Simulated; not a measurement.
# Charge states of Ba_Ga in GaP

Ba on a Ga site (Ba_Ga) in GaP (F4̄3m), in a supercell of 54 atoms. The total energies were computed with r²SCAN. Formation energies are given with chemical potentials of the pure elements. For Ga that is the Ga-rich limit. Other conditions shift all charge states alike, by an amount that depends on the compounds of Ba too. Each straight piece belongs to one charge state, whose charge is the slope; dots mark the transition levels.

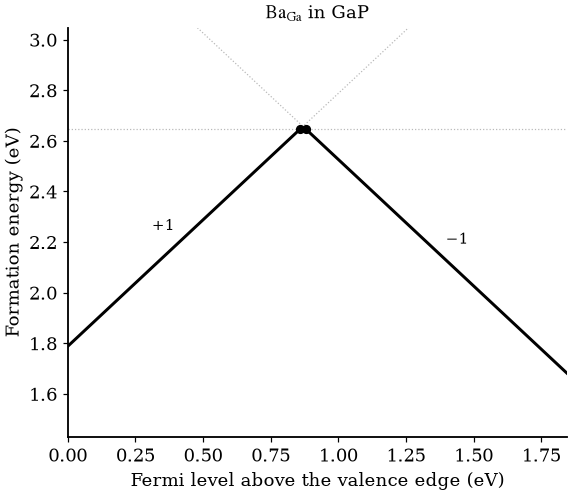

As the Fermi level rises through the gap, the lowest state goes +1 → 0 → −1. The transition levels are ε(+1/0) = 0.86 eV and ε(0/−1) = 0.88 eV, counted from the valence edge. The range of 0 is narrower than the shift that the finite-size corrections give these levels, so it is uncertain.

```
charge state  formation energy at the valence edge (eV)  at the conduction edge (eV)
          +1                                       1.79                         3.63
           0                                       2.65                         2.65
          −1                                       3.53                         1.68
```

Charge states from +1 to −1 were run. The corrections for finite cell size reach 0.32 eV. The gap is 1.85 eV in r²SCAN, as a rule still less than the measured one. The chemical potential of Ba is that of the pure element; where a compound with the host's elements holds it more firmly, the true limit is lower, which raises all these energies alike and leaves the levels alone.

Wall times in the study that this comes from, which may hold more runs than are used here, all on 4 threads of Arm Neoverse V1, shared host:

| run | level | formula | atoms | charge | k-mesh | cutoff | runs | wall time |
| --- | --- | --- | --- | --- | --- | --- | --- | --- |
| relaxation of atoms | r2SCAN | BaGa26P27 | 54 | -1 | 2×2×2 | 500 eV | 1 | 17 min |
| relaxation of atoms | r2SCAN, spin-polarised | BaGa26P27 | 54 | 0 | 2×2×2 | 500 eV | 1 | 53 min |
| relaxation of atoms | r2SCAN | BaGa26P27 | 54 | +1 | 2×2×2 | 500 eV | 1 | 30 min |
| relaxation of atoms | r2SCAN, spin-polarised | BaGa26P27 | 54 | +1 | 2×2×2 | 500 eV | 1 | 50 min |
| relaxation of atoms | r2SCAN | GaP | 2 | 0 | 6×6×6 | 500 eV | 1 | 2.5 s |
| SCF, from a saved state | r2SCAN | BaGa26P27 | 54 | -1 | 2×2×2 | 500 eV | 1 | 1.8 min |
| SCF, from a saved state | r2SCAN, spin-polarised | BaGa26P27 | 54 | 0 | 2×2×2 | 500 eV | 3 | 7.8 to 8.7 min each |
| SCF and fields at the nuclei, from a saved state | r2SCAN, spin-polarised | BaGa26P27 | 54 | 0 | 2×2×2 | 500 eV | 1 | 3.7 min |
| SCF, from a saved state | r2SCAN | BaGa26P27 | 54 | +1 | 2×2×2 | 500 eV | 1 | 1.8 min |
| SCF and fields at the nuclei, from a saved state | r2SCAN, spin-polarised | BaGa26P27 | 54 | +1 | 2×2×2 | 500 eV | 1 | 3.5 min |
| SCF and bands | r2SCAN | GaP | 2 | 0 | 6×6×6 | 500 eV | 1 | 3.9 s |
| place-levels (post-processing) | r2SCAN | BaGa26P27 | 54 | 0 | – | – | 1 | 0.45 s |

Each time is that of one step. Some steps read the files of earlier runs, which need not all be listed here.
